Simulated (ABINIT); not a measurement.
# Beyond one shot: KZnF3 (Pm-3m), part 4 of 4

Aim: iterate the self-energy on KZnF3 (Pm-3m) and follow the gap from cycle to cycle.

ABINIT 10.8.3; LDA and many-body steps on it, plane waves. Known limits of the many-body steps: not at the basis limit; d shell near the gap, gap tends to lie low; coarse k mesh.

So far. Step 20 (QSGW, cycle 6): Against the cycle before, the gap moves by −0.063 eV.

### 23. QSGW, cycle 7

This step: QSGW on LDA, plane waves, norm-conserving pseudopotentials.

run.abi

```
acell 3*1.0 Angstrom
rprim 
  4.050000000000 0.000000000000 0.000000000000
  0.000000000000 4.050000000000 0.000000000000
  0.000000000000 0.000000000000 4.050000000000
ntypat 3
znucl 19 30 9
natom 5
typat 1 2 3 3 3
xred 
  0.000000000000 0.000000000000 0.000000000000
  0.500000000000 0.500000000000 0.500000000000
  0.500000000000 0.500000000000 0.000000000000
  0.000000000000 0.500000000000 0.500000000000
  0.500000000000 0.000000000000 0.500000000000
pp_dirpath "pseudos"
pseudos "K.upf, Zn.upf, F.upf"
ecut 36
ngkpt 2 2 2
nshiftk 1
shiftk 0 0 0
kptopt 1
chksymbreak 0
istwfk *1
occopt 1
irdwfk 1
optdriver 4
nband 52
gwcalctyp 28
ecutsigx 36
symsigma 0
nkptgw 4
kptgw 
  0.0000000000 0.0000000000 0.0000000000
  0.5000000000 0.0000000000 0.0000000000
  0.5000000000 0.5000000000 0.0000000000
  0.5000000000 0.5000000000 0.5000000000
bdgw 
  12 32
  12 32
  12 32
  12 32
ecuteps 3.2
irdscr 1
ppmodel 1
irdqps 1
rhoqpmix 0.3
indata_prefix "in"
outdata_prefix "out"
tmpdata_prefix "tmp"
```

The run is started by

```bash
OMP_NUM_THREADS=1 mpirun -n 4 abinit run.abi > log
```

Numbers of over 12 decimals in the logs are rounded to 6 here.

Log:

```text
.Version 10.8.3 of ABINIT. v10.8.2 released Aug 2026.

 Symmetries : space group Pm -3 m (#221); Bravais cP (primitive cubic)
[... echo of the input left out ...]
== DATASET  1 ==================================================================
-   mpi_nproc: 4, omp_nthreads: 1 (-1 if OMP is not activated)

--- !DatasetInfo
iteration_state: {dtset: 1, }
dimensions: {natom: 5, nkpt: 4, mband: 52, nsppol: 1, nspinor: 1, nspden: 1, mpw: 4680, }
cutoff_energies: {ecut:  36.0, pawecutdg:  -1.0, }
[...]
.  kptgw no:  2; Maximum DeltaE = (   0.009   0.000) for band index: 14
.  kptgw no:  3; Maximum DeltaE = (   0.029   0.000) for band index:  2
.  kptgw no:  4; Maximum DeltaE = (   0.009   0.000) for band index: 12

== END DATASET(S) ==============================================================
================================================================================

 -outvars: echo values of variables after computation  --------
           etotal      0.0000000000E+00
            nband          52
             nkpt           4
          spgroup         221
 [... the other variables as echoed above ...]

 Calculation completed.
```

Run time: 11 s. Hardware: 4 MPI ranks of Arm Neoverse V2, shared host; peak memory 1.1 GiB; 45 s of CPU time.

Numbers from this step:

```yaml
quasiparticle_gap_on_the_mesh: 10.03 eV
gap_of_the_density_functional_on_the_mesh: 3.736 eV
k_of_the_valence_top: 0.5, 0.5, 0
k_of_the_conduction_bottom: 0, 0, 0
least_direct_quasiparticle_gap_on_the_computed_points: 11.42 eV
```

Against the cycle before, the gap moves by −0.039 eV.

### 24. Screening, 2×2×2 mesh, 52 bands, screening to 87.1 eV

This step: RPA screening on LDA, plane waves, norm-conserving pseudopotentials.

Changes to run.abi since step 23:

```diff
@@ -26,23 +26,13 @@
 irdwfk 1
-optdriver 4
+optdriver 3
 nband 52
+ecuteps 3.2
+inclvkb 2
+awtr 1
+symchi 1
 gwcalctyp 28
-ecutsigx 36
-symsigma 0
-nkptgw 4
-kptgw 
-  0.0000000000 0.0000000000 0.0000000000
-  0.5000000000 0.0000000000 0.0000000000
-  0.5000000000 0.5000000000 0.0000000000
-  0.5000000000 0.5000000000 0.5000000000
-bdgw 
-  12 32
-  12 32
-  12 32
-  12 32
-ecuteps 3.2
-irdscr 1
-ppmodel 1
-irdqps 1
-rhoqpmix 0.3
+mbpt_sciss 6.630 eV
+nqptdm 1
+qptdm 
+  0 0 0
 indata_prefix "in"
```

Log:

```text
.Version 10.8.3 of ABINIT. v10.8.2 released Aug 2026.

 Symmetries : space group Pm -3 m (#221); Bravais cP (primitive cubic)
[... echo of the input left out ...]
== DATASET  1 ==================================================================
-   mpi_nproc: 4, omp_nthreads: 1 (-1 if OMP is not activated)

--- !DatasetInfo
iteration_state: {dtset: 1, }
dimensions: {natom: 5, nkpt: 4, mband: 52, nsppol: 1, nspinor: 1, nspden: 1, mpw: 4680, }
cutoff_energies: {ecut:  36.0, pawecutdg:  -1.0, }
[...]
[... chi0 elements left out ...]
 For q-point:  0.000010 0.000020 0.000030
  dielectric constant =   1.8790
  dielectric constant without local fields =   1.9476

  Average fulfillment of the sum rule on Im[epsilon] for q-point    1 :     23.99  [%]
[... wings left out ...]
== END DATASET(S) ==============================================================
================================================================================

 -outvars: echo values of variables after computation  --------
           etotal      0.0000000000E+00
            nband          52
             nkpt           4
          spgroup         221
 [... the other variables as echoed above ...]

 Calculation completed.
```

Run time: 4.6 s. Hardware: 4 MPI ranks; peak memory 0.52 GiB; 18 s of CPU time.

Numbers from this step:

```yaml
eps_infinity_with_local_fields_on_this_mesh_along_the_program_s_q_direction: 1.879
the_same_without_local_fields: 1.948
plasma_frequency: 32.22 eV
plane_waves_in_the_screening_matrix: 123
```

This screening uses the functional's bands under a rigid shift, the mean opening of the cycle before.

### 25. Screening, 2×2×2 mesh, 52 bands, screening to 87.1 eV

This step: RPA screening on LDA from quasiparticle energies and orbitals, plane waves, norm-conserving pseudopotentials.

Changes to run.abi since step 24:

```diff
@@ -32,7 +32,9 @@
 symchi 1
+irdqps 1
 gwcalctyp 28
-mbpt_sciss 6.630 eV
-nqptdm 1
+nqptdm 3
 qptdm 
-  0 0 0
+  0.5000000000 0.0000000000 0.0000000000
+  0.5000000000 0.5000000000 0.0000000000
+  0.5000000000 0.5000000000 0.5000000000
 indata_prefix "in"
```

mrgscr.stdin

```
2
merged
q0_SCR
out_SCR
1
```

The run is started by

```bash
OMP_NUM_THREADS=1 mpirun -n 4 abinit run.abi > log; mrgscr < mrgscr.stdin
```

Log:

```text
.Version 10.8.3 of ABINIT. v10.8.2 released Aug 2026.

 Symmetries : space group Pm -3 m (#221); Bravais cP (primitive cubic)
[... echo of the input left out ...]
== DATASET  1 ==================================================================
-   mpi_nproc: 4, omp_nthreads: 1 (-1 if OMP is not activated)

--- !DatasetInfo
iteration_state: {dtset: 1, }
dimensions: {natom: 5, nkpt: 4, mband: 52, nsppol: 1, nspinor: 1, nspden: 1, mpw: 4680, }
cutoff_energies: {ecut:  36.0, pawecutdg:  -1.0, }
[...]
q-point number  1        q = ( 0.500000, 0.000000, 0.000000) [r.l.u.]
--------------------------------------------------------------------------------
[... chi0 elements left out ...]
  Average fulfillment of the sum rule on Im[epsilon] for q-point    2 :     28.76  [%]

--------------------------------------------------------------------------------
  q-point number  2        q = ( 0.500000, 0.500000, 0.000000) [r.l.u.]
--------------------------------------------------------------------------------
[... chi0 elements left out ...]
  Average fulfillment of the sum rule on Im[epsilon] for q-point    3 :     26.37  [%]

 [... 1 further q-points ...]
```

It took 3.3 s on 4 MPI ranks; peak memory 0.48 GiB.

This step gave:

```
plasma frequency                    : 32.22 eV
plane waves in the screening matrix : 123
```

This screening reads the quasiparticle levels of the cycle before.

### 26. QSGW, cycle 8

This step: QSGW on LDA, plane waves, norm-conserving pseudopotentials.

Changes to run.abi since step 25:

```diff
@@ -26,12 +26,10 @@
 irdwfk 1
-optdriver 3
+optdriver 4
 nband 52
-ecuteps 3.2
-inclvkb 2
-awtr 1
-symchi 1
-irdqps 1
 gwcalctyp 28
-nqptdm 3
-qptdm 
+ecutsigx 36
+symsigma 0
+nkptgw 4
+kptgw 
+  0.0000000000 0.0000000000 0.0000000000
   0.5000000000 0.0000000000 0.0000000000
@@ -39,2 +37,12 @@
   0.5000000000 0.5000000000 0.5000000000
+bdgw 
+  12 32
+  12 32
+  12 32
+  12 32
+ecuteps 3.2
+irdscr 1
+ppmodel 1
+irdqps 1
+rhoqpmix 0.3
 indata_prefix "in"
```

The run is started by

```bash
OMP_NUM_THREADS=1 mpirun -n 4 abinit run.abi > log
```

Log:

```text
.Version 10.8.3 of ABINIT. v10.8.2 released Aug 2026.

 Symmetries : space group Pm -3 m (#221); Bravais cP (primitive cubic)
[... echo of the input left out ...]
== DATASET  1 ==================================================================
-   mpi_nproc: 4, omp_nthreads: 1 (-1 if OMP is not activated)

--- !DatasetInfo
iteration_state: {dtset: 1, }
dimensions: {natom: 5, nkpt: 4, mband: 52, nsppol: 1, nspinor: 1, nspden: 1, mpw: 4680, }
cutoff_energies: {ecut:  36.0, pawecutdg:  -1.0, }
[...]
.  kptgw no:  2; Maximum DeltaE = (   0.015   0.000) for band index:  1
.  kptgw no:  3; Maximum DeltaE = (   0.014  -0.000) for band index:  2
.  kptgw no:  4; Maximum DeltaE = (   0.007  -0.000) for band index: 14

== END DATASET(S) ==============================================================
================================================================================

 -outvars: echo values of variables after computation  --------
           etotal      0.0000000000E+00
            nband          52
             nkpt           4
          spgroup         221
 [... the other variables as echoed above ...]

 Calculation completed.
```

Elapsed: 11 s, on 4 MPI ranks; peak memory 1.1 GiB; 44 s of CPU time.

Numbers from this step:

| Item | Value |
| --- | --- |
| quasiparticle gap on the mesh | 10.01 eV |
| gap of the density functional on the mesh | 3.736 eV |
| k of the valence top | 0.5, 0.5, 0 |
| k of the conduction bottom | 0, 0, 0 |
| least direct quasiparticle gap on the computed points | 11.40 eV |

Against the cycle before, the gap moves by −0.022 eV.

### 27. Screening, 2×2×2 mesh, 52 bands, screening to 87.1 eV

This step: RPA screening on LDA, plane waves, norm-conserving pseudopotentials.

Changes to run.abi since step 26:

```diff
@@ -26,23 +26,13 @@
 irdwfk 1
-optdriver 4
+optdriver 3
 nband 52
+ecuteps 3.2
+inclvkb 2
+awtr 1
+symchi 1
 gwcalctyp 28
-ecutsigx 36
-symsigma 0
-nkptgw 4
-kptgw 
-  0.0000000000 0.0000000000 0.0000000000
-  0.5000000000 0.0000000000 0.0000000000
-  0.5000000000 0.5000000000 0.0000000000
-  0.5000000000 0.5000000000 0.5000000000
-bdgw 
-  12 32
-  12 32
-  12 32
-  12 32
-ecuteps 3.2
-irdscr 1
-ppmodel 1
-irdqps 1
-rhoqpmix 0.3
+mbpt_sciss 6.610 eV
+nqptdm 1
+qptdm 
+  0 0 0
 indata_prefix "in"
```

Log:

```text
.Version 10.8.3 of ABINIT. v10.8.2 released Aug 2026.

 Symmetries : space group Pm -3 m (#221); Bravais cP (primitive cubic)
[... echo of the input left out ...]
== DATASET  1 ==================================================================
-   mpi_nproc: 4, omp_nthreads: 1 (-1 if OMP is not activated)

--- !DatasetInfo
iteration_state: {dtset: 1, }
dimensions: {natom: 5, nkpt: 4, mband: 52, nsppol: 1, nspinor: 1, nspden: 1, mpw: 4680, }
cutoff_energies: {ecut:  36.0, pawecutdg:  -1.0, }
[...]
[... chi0 elements left out ...]
 For q-point:  0.000010 0.000020 0.000030
  dielectric constant =   1.8799
  dielectric constant without local fields =   1.9485

  Average fulfillment of the sum rule on Im[epsilon] for q-point    1 :     23.98  [%]
[... wings left out ...]
== END DATASET(S) ==============================================================
================================================================================

 -outvars: echo values of variables after computation  --------
           etotal      0.0000000000E+00
            nband          52
             nkpt           4
          spgroup         221
 [... the other variables as echoed above ...]

 Calculation completed.
```

Run time: 4.6 s. Hardware: 4 MPI ranks; peak memory 0.54 GiB; 18 s of CPU time.

This step gave:

| Quantity | Value |
| --- | --- |
| ε∞ with local fields, on this mesh, along the program's q direction | 1.880 |
| the same without local fields | 1.948 |
| plasma frequency | 32.22 eV |
| plane waves in the screening matrix | 123 |

This screening uses the functional's bands under a rigid shift, the mean opening of the cycle before.

### 28. Screening, 2×2×2 mesh, 52 bands, screening to 87.1 eV

This step: RPA screening on LDA from quasiparticle energies and orbitals, plane waves, norm-conserving pseudopotentials.

Changes to run.abi since step 27:

```diff
@@ -32,7 +32,9 @@
 symchi 1
+irdqps 1
 gwcalctyp 28
-mbpt_sciss 6.610 eV
-nqptdm 1
+nqptdm 3
 qptdm 
-  0 0 0
+  0.5000000000 0.0000000000 0.0000000000
+  0.5000000000 0.5000000000 0.0000000000
+  0.5000000000 0.5000000000 0.5000000000
 indata_prefix "in"
```

mrgscr.stdin is that of step 25.

The run is started by

```bash
OMP_NUM_THREADS=1 mpirun -n 4 abinit run.abi > log; mrgscr < mrgscr.stdin
```

Log:

```text
.Version 10.8.3 of ABINIT. v10.8.2 released Aug 2026.

 Symmetries : space group Pm -3 m (#221); Bravais cP (primitive cubic)
[... echo of the input left out ...]
== DATASET  1 ==================================================================
-   mpi_nproc: 4, omp_nthreads: 1 (-1 if OMP is not activated)

--- !DatasetInfo
iteration_state: {dtset: 1, }
dimensions: {natom: 5, nkpt: 4, mband: 52, nsppol: 1, nspinor: 1, nspden: 1, mpw: 4680, }
cutoff_energies: {ecut:  36.0, pawecutdg:  -1.0, }
[...]
q-point number  1        q = ( 0.500000, 0.000000, 0.000000) [r.l.u.]
--------------------------------------------------------------------------------
[... chi0 elements left out ...]
  Average fulfillment of the sum rule on Im[epsilon] for q-point    2 :     28.76  [%]

--------------------------------------------------------------------------------
  q-point number  2        q = ( 0.500000, 0.500000, 0.000000) [r.l.u.]
--------------------------------------------------------------------------------
[... chi0 elements left out ...]
  Average fulfillment of the sum rule on Im[epsilon] for q-point    3 :     26.37  [%]

 [... 1 further q-points ...]
```

Elapsed: 3.3 s, on 4 MPI ranks; peak memory 0.48 GiB.

This step gave:

- plasma frequency: 32.22 eV
- plane waves in the screening matrix: 123

This screening reads the quasiparticle levels of the cycle before.

### 29. QSGW, cycle 9

This step: QSGW on LDA, plane waves, norm-conserving pseudopotentials.

Changes to run.abi since step 28:

```diff
@@ -26,12 +26,10 @@
 irdwfk 1
-optdriver 3
+optdriver 4
 nband 52
-ecuteps 3.2
-inclvkb 2
-awtr 1
-symchi 1
-irdqps 1
 gwcalctyp 28
-nqptdm 3
-qptdm 
+ecutsigx 36
+symsigma 0
+nkptgw 4
+kptgw 
+  0.0000000000 0.0000000000 0.0000000000
   0.5000000000 0.0000000000 0.0000000000
@@ -39,2 +37,12 @@
   0.5000000000 0.5000000000 0.5000000000
+bdgw 
+  12 32
+  12 32
+  12 32
+  12 32
+ecuteps 3.2
+irdscr 1
+ppmodel 1
+irdqps 1
+rhoqpmix 0.3
 indata_prefix "in"
```

The run is started by

```bash
OMP_NUM_THREADS=1 mpirun -n 4 abinit run.abi > log
```

Log:

```text
.Version 10.8.3 of ABINIT. v10.8.2 released Aug 2026.

 Symmetries : space group Pm -3 m (#221); Bravais cP (primitive cubic)
[... echo of the input left out ...]
== DATASET  1 ==================================================================
-   mpi_nproc: 4, omp_nthreads: 1 (-1 if OMP is not activated)

--- !DatasetInfo
iteration_state: {dtset: 1, }
dimensions: {natom: 5, nkpt: 4, mband: 52, nsppol: 1, nspinor: 1, nspden: 1, mpw: 4680, }
cutoff_energies: {ecut:  36.0, pawecutdg:  -1.0, }
[...]
.  kptgw no:  2; Maximum DeltaE = (   0.006   0.000) for band index:  1
.  kptgw no:  3; Maximum DeltaE = (   0.006   0.000) for band index:  2
.  kptgw no:  4; Maximum DeltaE = (   0.003   0.000) for band index: 13

== END DATASET(S) ==============================================================
================================================================================

 -outvars: echo values of variables after computation  --------
           etotal      0.0000000000E+00
            nband          52
             nkpt           4
          spgroup         221
 [... the other variables as echoed above ...]

 Calculation completed.
```

Run time: 11 s. Hardware: 4 MPI ranks; peak memory 1.1 GiB; 45 s of CPU time.

Numbers from this step:

| Property | Result |
| --- | --- |
| quasiparticle gap on the mesh | 10 eV |
| gap of the density functional on the mesh | 3.736 eV |
| k of the valence top | 0.5, 0.5, 0 |
| k of the conduction bottom | 0, 0, 0 |
| least direct quasiparticle gap on the computed points | 11.39 eV |

Against the cycle before, the gap moves by −0.010 eV.

### 30. The runs together

Times are wall times on 4 MPI ranks of Arm Neoverse V2, shared host, good to a factor of about two. A run's time includes the screening step that it read.

| run | mesh | bands | screening cutoff (eV) | DFT gap (eV) | gap on the mesh (eV) | direct (eV) | ε∞ used | time |
| --- | --- | --- | --- | --- | --- | --- | --- | --- |
| G0W0 | 2×2×2 | 52 | 87.1 | 3.736 | 8.346 | 9.701 | 2.34 | 8.8 s |
| QSGW, cycle 1 | 2×2×2 | 52 | 87.1 | 3.736 | 8.912 | 10.411 | 2.34 | 16 s |
| QSGW, cycle 2 | 2×2×2 | 52 | 87.1 | 3.736 | 10.048 | 11.534 | 1.93 | 19 s |
| QSGW, cycle 3 | 2×2×2 | 52 | 87.1 | 3.736 | 10.253 | 11.696 | 1.88 | 19 s |
| QSGW, cycle 4 | 2×2×2 | 52 | 87.1 | 3.736 | 10.214 | 11.630 | 1.87 | 19 s |
| QSGW, cycle 5 | 2×2×2 | 52 | 87.1 | 3.736 | 10.134 | 11.535 | 1.87 | 19 s |
| QSGW, cycle 6 | 2×2×2 | 52 | 87.1 | 3.736 | 10.071 | 11.465 | 1.87 | 19 s |
| QSGW, cycle 7 | 2×2×2 | 52 | 87.1 | 3.736 | 10.032 | 11.424 | 1.88 | 19 s |
| QSGW, cycle 8 | 2×2×2 | 52 | 87.1 | 3.736 | 10.010 | 11.402 | 1.88 | 19 s |
| QSGW, cycle 9 | 2×2×2 | 52 | 87.1 | 3.736 | 10.000 | 11.393 | 1.88 | 19 s |

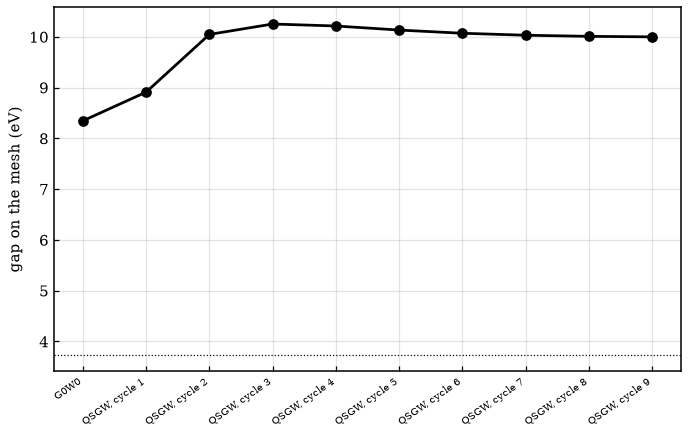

The gap through the cycles; the dotted line is the starting gap.

### 31. Outcome

| Quantity | Value |
| --- | --- |
| G0W0 | 8.346 eV |
| QSGW, cycle 1 | 8.912 eV |
| QSGW, cycle 2 | 10.048 eV |
| QSGW, cycle 3 | 10.253 eV |
| QSGW, cycle 4 | 10.214 eV |
| QSGW, cycle 5 | 10.134 eV |
| QSGW, cycle 6 | 10.071 eV |
| QSGW, cycle 7 | 10.032 eV |
| QSGW, cycle 8 | 10.010 eV |
| QSGW, cycle 9 | 10.000 eV |
| known limits | not at the basis limit; d shell near the gap, gap tends to lie low; coarse k mesh |

**Reading.** Only the bands that the input lists are updated; the others, empty or deep, keep the functional's energies or take a rigid shift. QSGW ends at 10.00 eV, +1.65 eV from G0W0, after 9 cycles that took 2.7 min beside the first screening; the last moved the gap by 0.010 eV. Bands and cutoff are finite, so the gap is not at the basis limit. The miss can reach some tenths of an eV and take either sign; the mesh is an error of its own. The 2×2×2 mesh is coarse for this cell, which bears on the long-range parts of exchange and screening. This is the ideal cubic cell; many perovskites, halides above all, are cubic only on average, and local tilts or off-centring can widen the gap. In the updated screening the q = 0 part is built from Kohn-Sham bands under a rigid shift, the other q from the quasiparticle levels. A d shell, filled or nearly so, lies near the gap. One-shot GW converges very slowly in bands there, not always from below, and on a semilocal start the gap tends to come out low; starts rich in exact exchange can overshoot instead.

[Paths, hosts, dates, memory and timing lines, banners, echoed tables and standing remarks are left out of the program output.]

[Logs are printed without paths, hosts, clocks, repeated set-up lines and the standing remarks that a program may print on its own settings, such as how far it seeks lower states.]

[Runs of the session that timed out or met a known fault of the program may be left out.]

[Hosts, paths, dates, database ids (printed as entryN), source tags and the programs' standing remarks are cut or masked in the printed files.]

[G0W0 gaps are taken among the corrected bands and points alone; a level outside them can change the order at an edge.]

[Where the unnamed code stands beside ABINIT at settings called matched, ABINIT's density can come from a denser mesh and the files from another edition; pairs whose starting gaps differed by over 0.03 eV were left out, so agreement reads better than it is.]
